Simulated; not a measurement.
**La4HCl2: geometry relaxation (part 1 of 2)**

The run: geometry relaxation of La4HCl2 (slab, 7 atoms in the cell). Method and program: DFT PBE, scalar-relativistic, plane waves, PAW, no spin polarisation.

The structure derives from an entry of the Crystallography Open Database. The input holds or restrains some coordinates. Forces given for the steps count only the free coordinates. It belongs to a series of runs on one base structure; here: H over the place (1/4, 2/4) of the surface cell, its height relaxed.

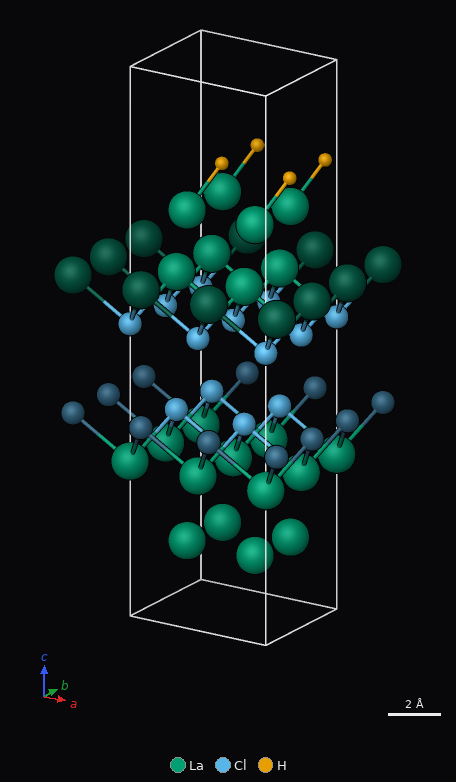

Figure 1. The starting structure (ball-and-stick view of the 2 × 2 repeat of the cell, with the vacuum cut short, seen slightly off an axis; neighbours outside the cell are drawn fainter). An atom can appear more than once, as a periodic image.

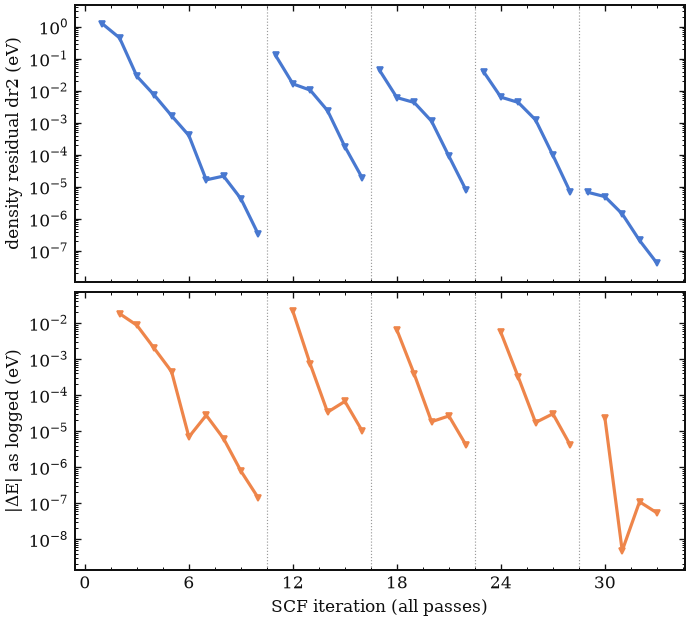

Figure 2. Convergence of the self-consistent field: density residual dr2 and size of the energy change against the SCF iteration. The dotted lines part the SCF passes of the relaxation: geometry steps, rejected trials and re-solves on a re-selected basis. The 5 passes take 5 to 10 iterations each, 33 in all.

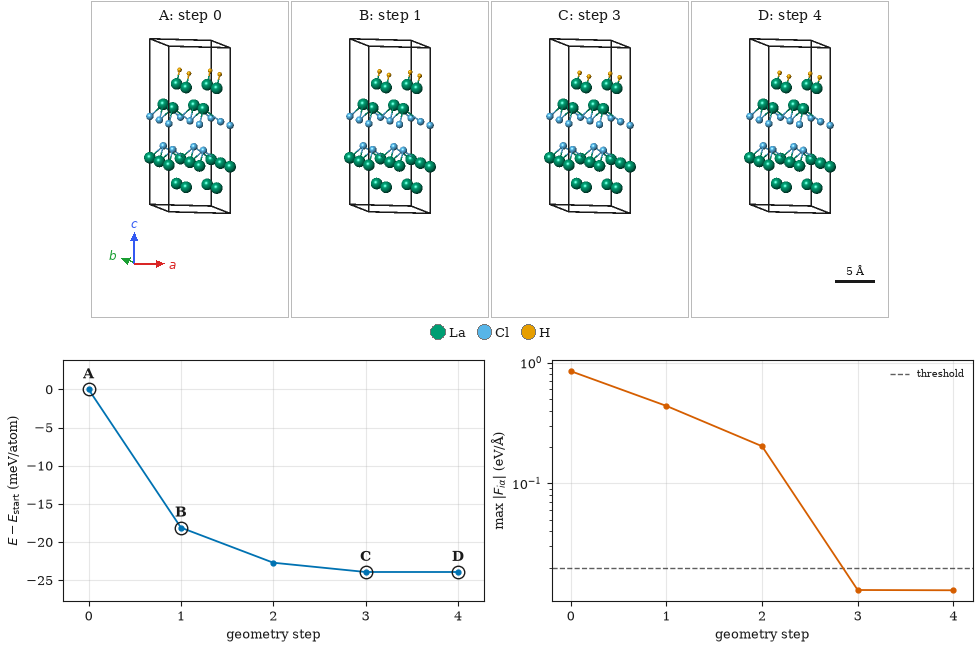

Figure 3. Frames of the restrained relaxation (ball-and-stick view of the 2 × 2 repeat of the cell, with the vacuum cut short, seen slightly off an axis) above the curves, on which the letters mark them (the first geometry is step 0 here and step 1 in the log).

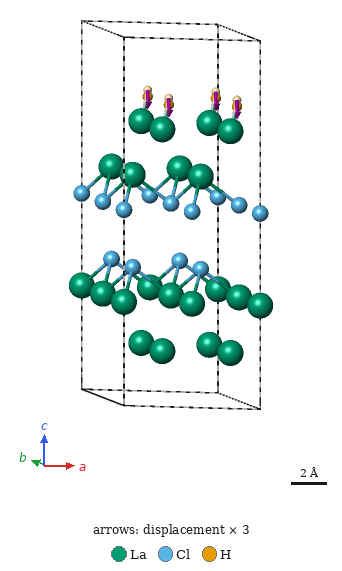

Figure 4. Start (faint) and end (solid) with the displacements as pink arrows, magnified 3 times (ball-and-stick view of the 2 × 2 repeat of the cell, with the vacuum cut short, seen slightly off an axis). The atom that moves furthest is H7 (0.38 Å). La and Cl stay in place. The cell stays as it was. Among the contacts that change: La6–H7 2.393 → 2.151 Å. The energy falls by 23.9 meV per atom in 4 geometry steps. The largest force component goes from 0.85 to 0.013 eV/Å. (Atoms are counted from 1 in the order of the input.)

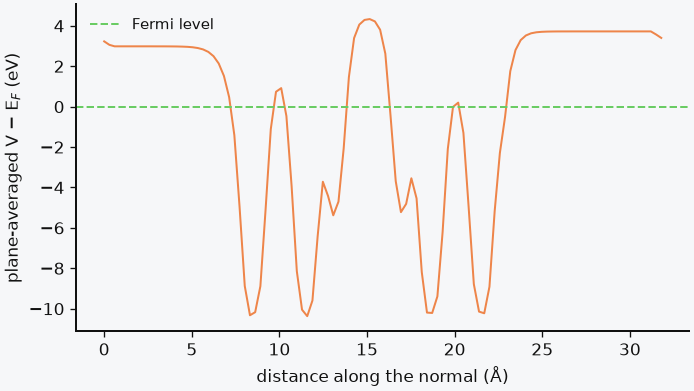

Figure 5. Plane average of the electrostatic potential energy of an electron across the cell, from the Fermi level. The vacuum level lies 3.72 eV above the Fermi level on the upper side and 2.98 eV on the lower.

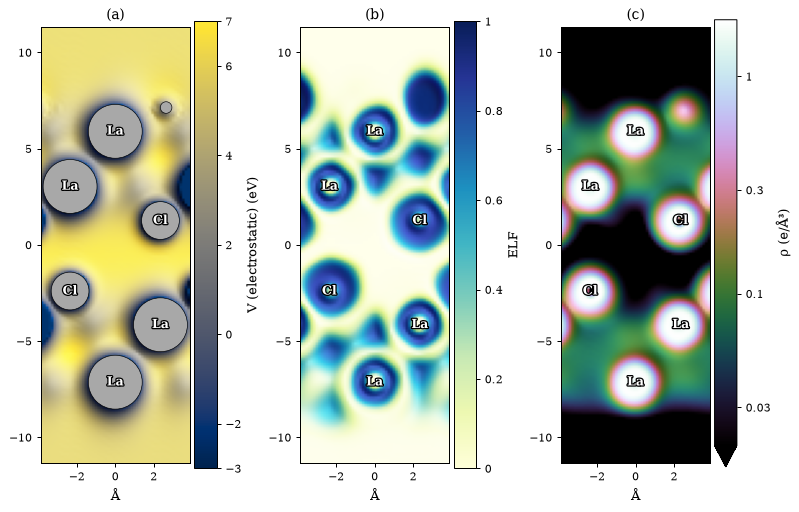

Figure 6. (a) electrostatic potential (local pseudopotential plus Hartree) felt by an electron; (b) ELF; (c) valence electron density on the (110) plane of the calculation cell, a cut from vacuum to vacuum. Grey discs, where drawn, cover atomic cores. The density dies away to nearly zero in the vacuum. The strong features right at La lie inside the PAW spheres (semicore, d or f shells) and say nothing about bonding. Core electrons are frozen (PAW), so the fields are smoothed inside the atomic spheres.

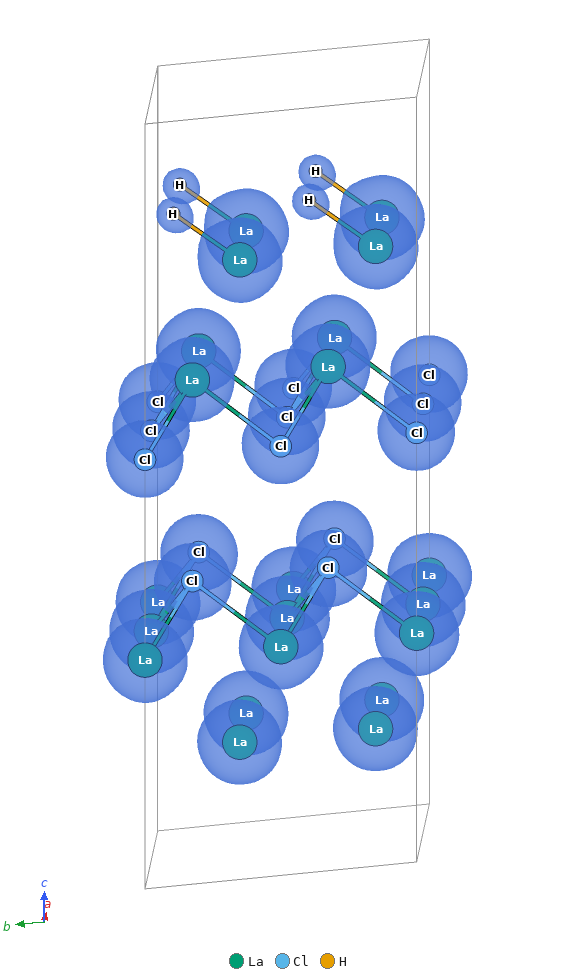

Figure 7. Isosurface of the valence pseudo-density at 0.5 e/Å³ (blue), seen at an oblique angle. Sticks mark near contacts. At this value the density breaks into separate islands; it holds about 60 % of the electrons treated as valence (semicore included). It is pinched off along the La–H (2.15 Å) and La–Cl (2.93 Å) contacts. On the grid the lowest density along these lines, outside the cores, is 0.41 e/Å³ (La–H, 2.15 Å) and 0.23 e/Å³ (La–Cl, 2.93 Å).

These pictures come from the run below.

Input file:
```yaml
crystal:
  lattice:
    - [4.0671101069, 0.0, 0.0]
    - [-2.0335550534, 3.5222206726, 0.0]
    - [0.0, 0.0, 32.0866702748]
  atoms:
    - { symbol: La, position: [0.6666666667, 0.3333333333, 0.2649075123] }
    - { symbol: La, position: [0.0, 0.0, 0.3578654932] }
    - { symbol: Cl, position: [0.3333333333, 0.6666666667, 0.4125121185] }
    - { symbol: Cl, position: [0.0, 0.0, 0.5266511509] }
    - { symbol: La, position: [0.3333333333, 0.6666666667, 0.5818947352] }
    - { symbol: La, position: [0.6666666667, 0.3333333333, 0.6711525922] }
    - { symbol: H, position: [0.9166666667, 0.8333333333, 0.7216408475] }
basis:
  ecutwfc: 420
kpoints:
  mp_grid: { grid: [9, 9, 1] }
hamiltonian:
  xc: pbe
scf:
  occupations: { method: gaussian, width: 0.1 }
output:
  forces: true
  eigenvalues: true
  write_density: true
  write_potential: true
  elf: true
  volumetric_format: npy
relax:
  adjacent_minimum: "off"
  f_tol: 0.02
  max_steps: 25
  constraints: [{ sites: [0, 1, 2, 3, 4, 5] }, { site: 6, fix: xy }]
efield:
  axis: 3
  dipole_correction: true
  ramp_width: 0.04
```

Launch command:
```bash
dft run input.yaml --threads 2 --pin off --max-ram 5632MiB --backend cpu --events-out ev --progress --plain --runs-dir out
```

What the program printed:
```
Engine: dft, aarch64-unknown-linux-gnu
Pseudopotentials: kind: paw
Pseudopotential: La, paw, valence charge 11, recommended cutoff 420 eV (normal), La.paw
Pseudopotential: Cl, paw, valence charge 7, recommended cutoff 420 eV (normal), Cl.paw
Pseudopotential: H, paw, valence charge 1, recommended cutoff 420 eV (normal), H.paw
Functional definition: PBE
  parameter kappa = 0.804
  parameter beta = 0.06672455060314922
  exchange = pbe_x(kappa = kappa, mu = beta*pi^2/3)
  correlation = pbe_c(beta = beta)
Crystal: 7 atoms, lattice volume = 459.650 Å³
Basis set: ecut = 420 eV, 8987 PW (Γ), exchange–correlation on 60×60×432 points (8 copies of the dense FFT grid, shifted against one another)
Bands: 37, of which v1, the nominal top of the filled ones, is band 30 counted from 1 (29 counted from 0)
Symmetry: 2 space group operations
Space group: Cm (ITA 8), of the structure as read, at distance tolerance 7.7e-5 Å
k-points: 25 of 81 (time reversal used)
Non-local potential: La, projectors of the file, l = 0: 3, l = 1: 2, l = 2: 2, l = 3: 3
Non-local potential: Cl, projectors of the file, l = 0: 2, l = 1: 2, l = 2: 2
Non-local potential: H, projectors of the file, l = 0: 2, l = 1: 1
PAW form: soft (Blöchl's): semilocal exchange-correlation on the pseudo side does not see the compensation charge
PAW one-centre angular grid: La, 590 points (default); XC on 64 Gauss nodes
PAW one-centre angular grid: Cl, 110 points (default); XC on 64 Gauss nodes
PAW one-centre angular grid: H, 110 points (default); XC on 64 Gauss nodes
Initial density: superposition of atomic densities (neutral atoms: chi_scale 0, normalization atom), corrected by the library's trained network
Initial wavefunctions: pseudopotential atomic-orbital guess
Functional: x = pbe(κ = 0.804, μ = 0.2195149727645171), c = pbe(β = 0.06672455060314922)
SCF iter   1: F=—  HF=-27179.830584 eV  |F-HF|=—  |Δ(HF+E_count)|=         —  Δρ=4.84e-3  dr2=1.25e0  ethr=1.77e-3  p=-0.101 e·Å  D=-3.96e-2 V/Å  ΔV_dip=1.27 eV  dr2_dipole=7.20e-2  V_vac-E_F(+/−)=4.43/3.16 eV  ⟨swp⟩=9.2  Hψ=5308  notcnv=0
efield: sawtooth ramp at fractional position 0.9733 (placed from the atoms, in the widest stretch of the axis that holds none; the zero of the levels goes with the place), width 0.0400; the density the first Hamiltonian is built on has a dipole p = -0.101 e·Å; the dipole correction subtracts the counter field D = -3.96e-2 V/Å, which shifts the + side's vacuum level by +1.27 eV against the − side's; the planar-averaged density in the ramp window peaks in size at 4.5e-6 e/Å³
preconditioner: auto → LDOS  [metal: Δε(μ)=0.005 eV  Ē_g=3.867 eV  σ=0.100 eV  W_gap=0.03  n_scr=60 (ndim 8)  ℏωp=8.3 eV  f_vac=0.453  D(μ)=12.12/eV (n_scr^D=100)  β→1.0]
SCF iter   2: F=—  HF=-27179.812241 eV  |F-HF|=—  |Δ(HF+E_count)|=   1.83e-2  Δρ=3.25e-3  dr2=4.49e-1  ethr=1.77e-3  p=-0.143 e·Å  D=-5.63e-2 V/Å  ΔV_dip=1.81 eV  dr2_dipole=1.09e-1  V_vac-E_F(+/−)=4.79/2.99 eV  ⟨swp⟩=5.4  Hψ=1802  notcnv=0  defer=30
SCF iter   3: F=—  HF=-27179.803551 eV  |F-HF|=—  |Δ(HF+E_count)|=   8.69e-3  Δρ=8.71e-4  dr2=2.84e-2  ethr=7.62e-4  p=-0.138 e·Å  D=-5.45e-2 V/Å  ΔV_dip=1.75 eV  dr2_dipole=2.22e-3  V_vac-E_F(+/−)=4.75/3.00 eV  ⟨swp⟩=5.0  Hψ=1419  notcnv=0  defer=28
SCF iter   4: F=—  HF=-27179.805537 eV  |F-HF|=—  |Δ(HF+E_count)|=   1.99e-3  Δρ=4.53e-4  dr2=7.36e-3  ethr=4.82e-5  p=-0.141 e·Å  D=-5.53e-2 V/Å  ΔV_dip=1.77 eV  dr2_dipole=3.24e-3  V_vac-E_F(+/−)=4.76/2.98 eV  ⟨swp⟩=1.2  Hψ=1068  notcnv=0  defer=27
SCF iter   5: F=—  HF=-27179.805988 eV  |F-HF|=—  |Δ(HF+E_count)|=   4.51e-4  Δρ=3.02e-4  dr2=1.67e-3  ethr=1.25e-5  p=-0.140 e·Å  D=-5.51e-2 V/Å  ΔV_dip=1.77 eV  dr2_dipole=2.28e-6  V_vac-E_F(+/−)=4.75/2.98 eV  ⟨swp⟩=2.2  Hψ=1087  notcnv=0  defer=27
SCF iter   6: F=—  HF=-27179.805981 eV  |F-HF|=—  |Δ(HF+E_count)|=   6.92e-6  Δρ=1.04e-4  dr2=4.03e-4  ethr=2.83e-6  p=-0.140 e·Å  D=-5.51e-2 V/Å  ΔV_dip=1.77 eV  dr2_dipole=2.03e-4  V_vac-E_F(+/−)=4.75/2.98 eV  ⟨swp⟩=2.0  Hψ=1130  notcnv=0  defer=27
SCF iter   7: F=—  HF=-27179.806009 eV  |F-HF|=—  |Δ(HF+E_count)|=   2.77e-5  Δρ=4.01e-5  dr2=1.66e-5  ethr=6.83e-7  p=-0.140 e·Å  D=-5.51e-2 V/Å  ΔV_dip=1.77 eV  dr2_dipole=3.33e-6  V_vac-E_F(+/−)=4.75/2.98 eV  ⟨swp⟩=1.3  Hψ=909  notcnv=0  defer=27
SCF iter   8: F=—  HF=-27179.806015 eV  |F-HF|=—  |Δ(HF+E_count)|=   6.24e-6  Δρ=2.63e-5  dr2=2.18e-5  ethr=1.69e-8  p=-0.140 e·Å  D=-5.50e-2 V/Å  ΔV_dip=1.77 eV  dr2_dipole=5.47e-7  V_vac-E_F(+/−)=4.75/2.98 eV  ⟨swp⟩=35.0  Hψ=12556  notcnv=0
iter 9 did not close the SCF: its close was put off until two iterations running show no level that it waits for move by more than its bar (scf_convergence_deferred on its scf_iter line)
SCF iter   9: F=-27179.806012 eV  HF=-27179.806016 eV  |F-HF|=3.55e-6  |Δ(HF+E_count)|=   7.85e-7  Δρ=1.26e-5  dr2=4.29e-6  ethr=1.69e-8  p=-0.140 e·Å  D=-5.50e-2 V/Å  ΔV_dip=1.77 eV  dr2_dipole=6.29e-10  V_vac-E_F(+/−)=4.75/2.98 eV  ⟨swp⟩=16.3  Hψ=8263  notcnv=0
SCF iter  10: F=-27179.806016 eV  HF=-27179.806016 eV  |F-HF|=1.08e-7  |Δ(HF+E_count)|=   1.41e-7  Δρ=4.62e-6  dr2=3.36e-7  ethr=7.28e-9  p=-0.140 e·Å  D=-5.50e-2 V/Å  ΔV_dip=1.77 eV  dr2_dipole=8.35e-9  V_vac-E_F(+/−)=4.75/2.98 eV  ⟨swp⟩=15.5  Hψ=7901  notcnv=0
SCF 1 converged in 10 iterations: F = -27179.806016 eV  dr2 = 3.36e-7
  greatest PAW one-centre occupation: 0.974 electrons in one spin orbital (limit 2), on the La atom at site 0 (counted from 0), in its partial waves of l = 0
relax step   1: F+E_penalty+E_count = -27179.80601559 eV  Δ(F+E_penalty+E_count) = +0.000e0 eV  max|allowed force component| = 8.499e-1 eV/Å  Δτ_max = 0.0000 Å  (10 SCF iters, dr2 threshold 1.00e-5 eV, accepted)
Initial density: handed on by an earlier stage of this run
Initial wavefunctions: those handed on with the density
iter 1 solved again at ethr=2.14e-4 eV; its pass at ethr=3.10e-3 eV (dr2=1.26e-1 eV) is discarded
SCF iter   1: F=—  HF=-27179.953343 eV  |F-HF|=—  |Δ(HF+E_count)|=         —  Δρ=3.05e-3  dr2=1.28e-1  ethr=2.14e-4  p=-0.140 e·Å  D=-5.50e-2 V/Å  ΔV_dip=1.77 eV  dr2_dipole=1.31e-2  V_vac-E_F(+/−)=4.75/2.99 eV  ⟨swp⟩=1.1  Hψ=2733  notcnv=0  defer=8
efield: sawtooth ramp at fractional position 0.9733 (handed on by an earlier solve), width 0.0400; the density the first Hamiltonian is built on has a dipole p = -0.140 e·Å; the dipole correction subtracts the counter field D = -5.50e-2 V/Å, which shifts the + side's vacuum level by +1.77 eV against the − side's; the planar-averaged density in the ramp window peaks in size at 6.9e-7 e/Å³
preconditioner: auto → LDOS  [metal: Δε(μ)=0.003 eV  Ē_g=3.729 eV  σ=0.100 eV  W_gap=0.02  n_scr=60 (ndim 8)  ℏωp=8.3 eV  f_vac=0.451  D(μ)=13.09/eV (n_scr^D=112)  β→1.0]
SCF iter   2: F=—  HF=-27179.932140 eV  |F-HF|=—  |Δ(HF+E_count)|=   2.12e-2  Δρ=8.79e-4  dr2=1.65e-2  ethr=2.14e-4  p=-0.099 e·Å  D=-3.89e-2 V/Å  ΔV_dip=1.25 eV  dr2_dipole=6.23e-3  V_vac-E_F(+/−)=4.23/2.98 eV  ⟨swp⟩=4.2  Hψ=1352  notcnv=0  defer=8
SCF iter   3: F=—  HF=-27179.932867 eV  |F-HF|=—  |Δ(HF+E_count)|=   7.27e-4  Δρ=4.02e-4  dr2=1.05e-2  ethr=2.80e-5  p=-0.101 e·Å  D=-3.97e-2 V/Å  ΔV_dip=1.27 eV  dr2_dipole=5.23e-3  V_vac-E_F(+/−)=4.26/2.98 eV  ⟨swp⟩=3.0  Hψ=1335  notcnv=0  defer=9
SCF iter   4: F=—  HF=-27179.932833 eV  |F-HF|=—  |Δ(HF+E_count)|=   3.37e-5  Δρ=2.23e-4  dr2=2.41e-3  ethr=1.79e-5  p=-0.100 e·Å  D=-3.94e-2 V/Å  ΔV_dip=1.27 eV  dr2_dipole=1.01e-3  V_vac-E_F(+/−)=4.25/2.98 eV  ⟨swp⟩=1.0  Hψ=957  notcnv=0  defer=9
SCF iter   5: F=—  HF=-27179.932766 eV  |F-HF|=—  |Δ(HF+E_count)|=   6.72e-5  Δρ=5.55e-5  dr2=1.80e-4  ethr=4.08e-6  p=-0.099 e·Å  D=-3.90e-2 V/Å  ΔV_dip=1.25 eV  dr2_dipole=7.23e-5  V_vac-E_F(+/−)=4.23/2.98 eV  ⟨swp⟩=2.0  Hψ=943  notcnv=0  defer=9
SCF iter   6: F=-27179.932750 eV  HF=-27179.932776 eV  |F-HF|=2.64e-5  |Δ(HF+E_count)|=   1.01e-5  Δρ=1.98e-5  dr2=1.91e-5  ethr=7.65e-8  p=-0.099 e·Å  D=-3.88e-2 V/Å  ΔV_dip=1.24 eV  dr2_dipole=1.11e-5  V_vac-E_F(+/−)=4.23/2.98 eV  ⟨swp⟩=24.6  Hψ=9947  notcnv=0
SCF 2 converged in 6 iterations: F = -27179.932750 eV  dr2 = 1.91e-5
relax step   2: F+E_penalty+E_count = -27179.93274976 eV  Δ(F+E_penalty+E_count) = -1.267e-1 eV  max|allowed force component| = 4.380e-1 eV/Å  Δτ_max = 0.1950 Å  (6 SCF iters, dr2 threshold 4.51e-5 eV, accepted)
```

The PBE relaxation behind this (7 atoms in its input) took 3.1 min on 2 threads of Arm Neoverse V1, with a peak memory of 0.82 GiB. The host was shared, and the program was a development build.
